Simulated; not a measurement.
## Single-point calculation of Ge$_{2}$H$_{2}$ (charge +3)

- system: Ge$_{2}$H$_{2}$, charge +3, multiplicity 2
- method: UKS LC-wPBE/cc-pVTZ

Some settings of this run were made unusual or wrong on purpose. The geometry was changed on purpose from one at this level: r2SCAN-D4/def2-TZVP.

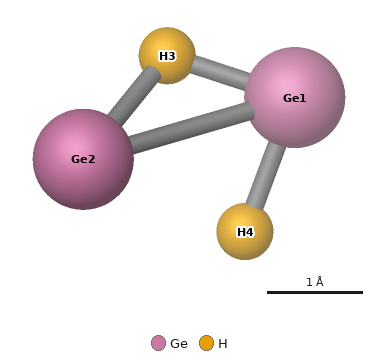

The input geometry (ball-and-stick view, seen at a tilt; atoms are numbered from 1 in the order of the input). Sticks mark near contacts.

**The input**
```yaml
crystal:
  periodic: [false, false, false]
  atoms:
    - {symbol: Ge, position_ang: [0.455528, 0.460212, -0.915986]}
    - {symbol: Ge, position_ang: [0.032371, -0.671382, 1.259543]}
    - {symbol: H, position_ang: [0.433918, 0.769333, 0.463087]}
    - {symbol: H, position_ang: [-0.826883, -0.319687, -0.694335]}
basis:
  gaussian: {orbitals: cc-pVTZ, fitting: {mean_field: cc-pVTZ-jkfit}, nuclear_model: gaussian}
total_charge: 3
magnetization: {spin_polarized: true, initial_magnetization: 1}
hamiltonian: {xc: {name: LC-wPBE}}
scf: {omitted_lower_state_checks: [starts]}
```

Launch command:
```bash
dft run in.yaml --threads 4 --pin off --events-out ev --progress --plain --max-ram 3916MiB
```

**Output**
```
Functional definition: LC-wPBE
  name "LC-wPBE"
  cite "Vydrov & Scuseria, J. Chem. Phys. 125, 234109 (2006) doi:10.1063/1.2409292"
  cite "Heyd & Scuseria, J. Chem. Phys. 120, 7274 (2004) doi:10.1063/1.1668634"
  cite "Ernzerhof & Perdew, J. Chem. Phys. 109, 3313 (1998) doi:10.1063/1.476928"
  cite "Perdew, Burke & Ernzerhof, Phys. Rev. Lett. 77, 3865 (1996) doi:10.1103/PhysRevLett.77.3865"
  parent pbe
  parameter omega = 0.4/bohr
  exchange = pbe_x_sr(omega) + exact_x_lr(omega)
  correlation = pbe_c
these checks for a lower state are left out or cut short: starts
474 factors; integrals over basis functions are off by at most 7.1e-1 eV
474 factors; integrals over basis functions are off by at most 1.7e-4 eV
mean field evaluation 1: about -113005.1225 eV, gradient 1.9e1 eV
mean field evaluation 2: about -113007.4820 eV, gradient 7.7e0 eV
mean field evaluation 4: about -113007.8687 eV, gradient 1.3e0 eV
mean field evaluation 8: about -113007.9766 eV, gradient 1.0e-1 eV
mean field evaluation 16: about -113007.9860 eV, gradient 6.3e-4 eV
mean field -113007.98599557 eV, -4152.9668857731 hartree, gradient 4.9e-5 eV, S^2 0.764555; 0 other end points of the search recorded, 0 dependent functions left out
reference -113007.98599558 eV, -4152.9668857734 hartree; 32, 31 occupied and 82, 83 virtual orbitals, 474 factors
Total energy: -113007.98599558 eV, -4152.9668857734 hartree
Checks for a lower state left out: starts
```

**What the run reported**

```tsv
quantity	value
outcome	converged
total energy	−113007.9860 eV
⟨S²⟩	0.765
SCF solution under orbital rotations	stable
hardware	4 threads of Arm Neoverse V2, 23 GiB of memory available, shared host
wall time	1.6 s (CPU time 5.8 s)
peak memory	0.28 GiB
```

The input was spoiled on purpose: charge. The run converged all the same; its numbers are those of the faulty input and shouldn't be used.
